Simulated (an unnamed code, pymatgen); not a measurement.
# Lattice constants of ZrP₂: measured and computed

ZrP₂, orthorhombic, space group Pnma (No. 62); a = 6.505 Å, b = 3.517 Å and c = 8.757 Å, as measured (Zeitschrift fuer Kristallographie 209, 370 (1994)). The cell and the atoms were relaxed at zero pressure with five functionals in the unnamed code.

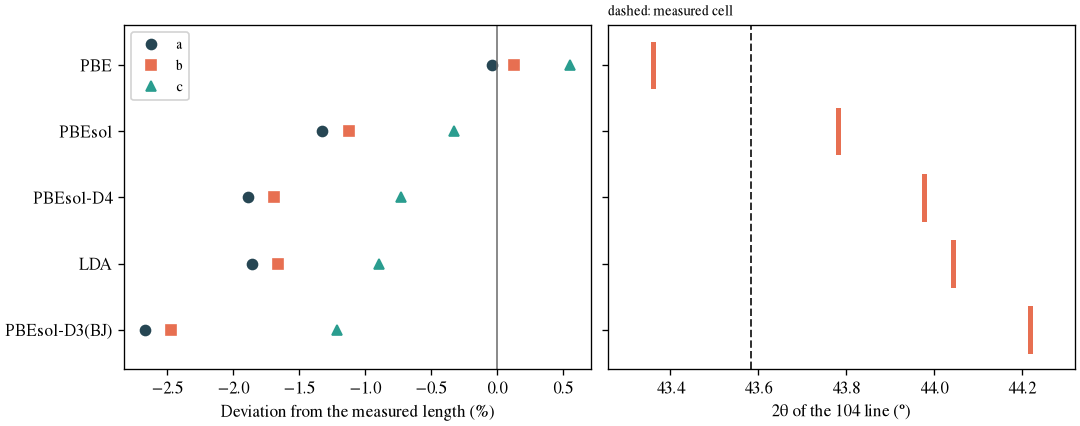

The volume deviates by −6.2 % with PBEsol-D3(BJ), the smallest cell, to +0.6 % with PBE, the largest. LDA, PBEsol and PBE follow in their usual order: LDA binds most strongly, PBE least. The dispersion correction in PBEsol-D3(BJ) makes the cell's volume 3.6 % smaller than with PBEsol alone. In a powder pattern that matters: with Cu Kα₁ radiation (1.5406 Å) the (104) line stands at 43.58° for the measured cell and between 43.36° and 44.22° for the computed ones. The computed cells leave out thermal expansion and zero-point motion, which usually make a real cell slightly larger; the temperature of the measurement isn't recorded.

```
   functional  a (Å)  b (Å)  c (Å)  volume (%)
     measured  6.505  3.517  8.757            
PBEsol-D3(BJ)  6.331  3.430  8.651        −6.2
          LDA  6.384  3.459  8.679        −4.3
    PBEsol-D4  6.382  3.457  8.693        −4.3
       PBEsol  6.419  3.477  8.728        −2.8
          PBE  6.502  3.522  8.805        +0.6
```

Run times and hardware (ZrP2), all on 4 threads of Intel Xeon Platinum 8375C at 2.90GHz (Ice Lake), shared host:

| program | run | level | atoms | k-mesh | cutoff | wall time |
| --- | --- | --- | --- | --- | --- | --- |
| pymatgen | X-ray powder pattern | – | – | – | – | 1.8 s |
| unnamed code | cell relaxation | PBEsol | 12 | 5×9×4 | 420 eV | 35 s |
| unnamed code | cell relaxation | PBEsol-D4 | 12 | 5×9×4 | 420 eV | 41 s |
| unnamed code | cell relaxation | PBEsol-D3(BJ) | 12 | 5×9×4 | 420 eV | 41 s |
| unnamed code | cell relaxation | LDA | 12 | 5×9×4 | 420 eV | 51 s |
| unnamed code | cell relaxation | PBE | 12 | 5×9×4 | 420 eV | 48 s |
